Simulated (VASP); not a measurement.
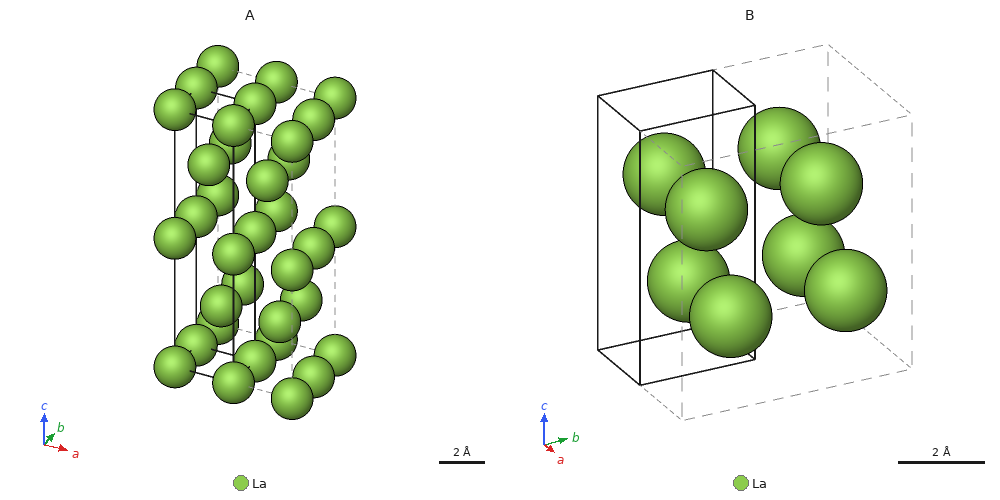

Two structures of La, each relaxed (cell and atoms) at zero pressure; conventional cells in solid outline, small ones repeated, each panel with its own scale. Alike in all runs: VASP 6.6.1; functional PBE; VASP's PAW PBE potentials, release 64 (La); cutoff 600 eV; occupations methfessel-paxton, width 0.1 eV; no spin polarisation; no spin-orbit coupling.

Question: Name the structure in each panel.

Answer: A: double hexagonal close-packed (α-La type), P6₃/mmc; B: hexagonal close-packed (Mg type), P6₃/mmc.

Question: Which of these is lowest in energy, and how far above it do the others lie?

Answer: A, then B (+31 meV/atom), static energies at zero smearing.

Question: Collect the results in a table.

Answer:
| panel | space group | E − E(lowest) (meV/atom) | volume (Å³/atom) |
| --- | --- | --- | --- |
| A | P6₃/mmc | 0 | 37.2 |
| B | P6₃/mmc | 31 | 37.6 |

The starts are database entries or structure types tried for this composition, and the most stable form need not be among them. Approximate functionals can misorder forms that lie within a few tens of meV/atom, as they do the rutile and anatase forms of TiO₂.

Of two timed runs behind this (PBE cell relaxation; inputs of 2 to 4 atoms), the shorter took 2.9 min of wall time and the longer 11 min, on one MPI rank of AMD EPYC 7571 or Intel Xeon 6975P-C (Granite Rapids). Launch command: `mpirun -np 1 vasp_std > vasp.out`. The hosts were shared with other jobs.
